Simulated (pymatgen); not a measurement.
# Powder pattern of NaFeF₃

NaFeF₃ is orthorhombic, space group Pnma (No. 62). What is shown is a simulation from the crystal structure: Mo Kα radiation (0.7107 Å), from 2° to 25°, kinematic theory, B factors of 1.1 to 1.9 Å². Lines under 0.5 % of the strongest are left out.

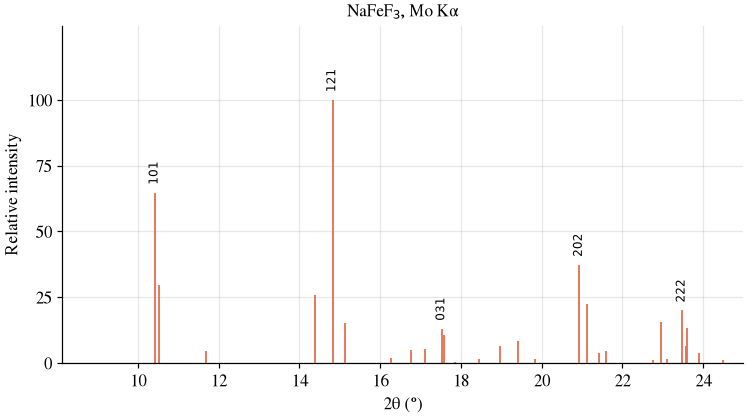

**What d belongs to the highest line, at 2θ = 14.83°?** d = λ / (2 sin θ) = 0.7107 / (2 × sin 7.415°) = 2.753 Å; the planes are (121).

**Where would the line at 10.42° stand with Cu Kα radiation (1.54184 Å)?** The spacing stays at 3.912 Å, so sin θ = 1.54184 / (2 × 3.912) = 0.1971 and 2θ = 22.7°.

Run time: 1.5 s on 1 thread of Arm Neoverse V1, shared host (pymatgen, X-ray powder pattern, NaFeF3).
